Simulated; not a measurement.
# Th vacancy in ThCl₄: how the atoms around it move

A Th vacancy in ThCl₄, a crystal with space group I4₁/amd: charge state −1, in a supercell of 39 atoms whose total spin moment was set to 1 μB. The atoms were relaxed with PBEsol.

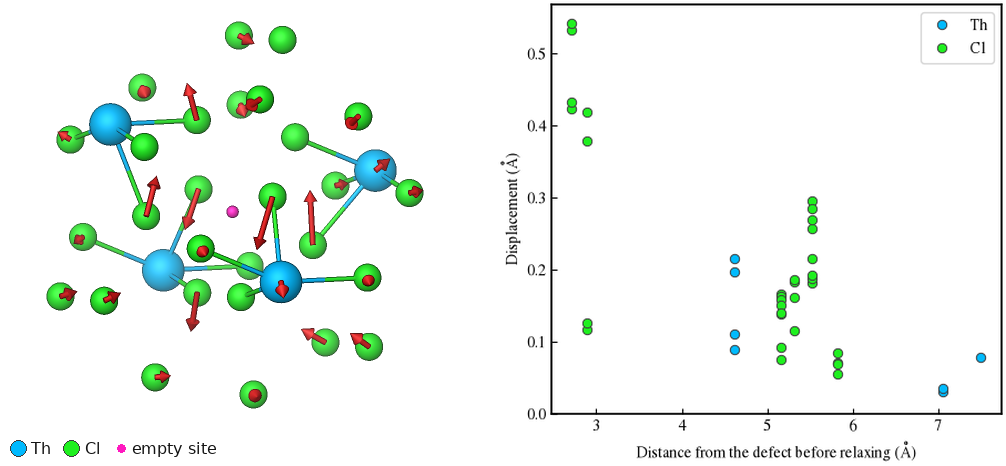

Left: the surroundings of the defect before relaxing, with arrows 3 times as long as the displacements. Right: how far each atom moves.

The nearest neighbours of the empty site are eight Cl. Some of them move toward it and others away: Cl from 2.71–2.89 Å to 2.54–3.29 Å. Most of their motion is sideways: the closest two of them approach each other from 3.13 to 2.59 Å. The largest displacement is 0.54 Å; beyond 5.6 Å, half the shortest distance between a defect and its periodic image, no atom moves by more than 0.09 Å.

The run (relaxation of atoms, PBEsol, spin-polarised, Th7Cl32, 39 atoms, charge -1, k-mesh 1×1×1, cutoff 420 eV) took 4.8 min on 4 threads of Arm Neoverse V1, shared host.
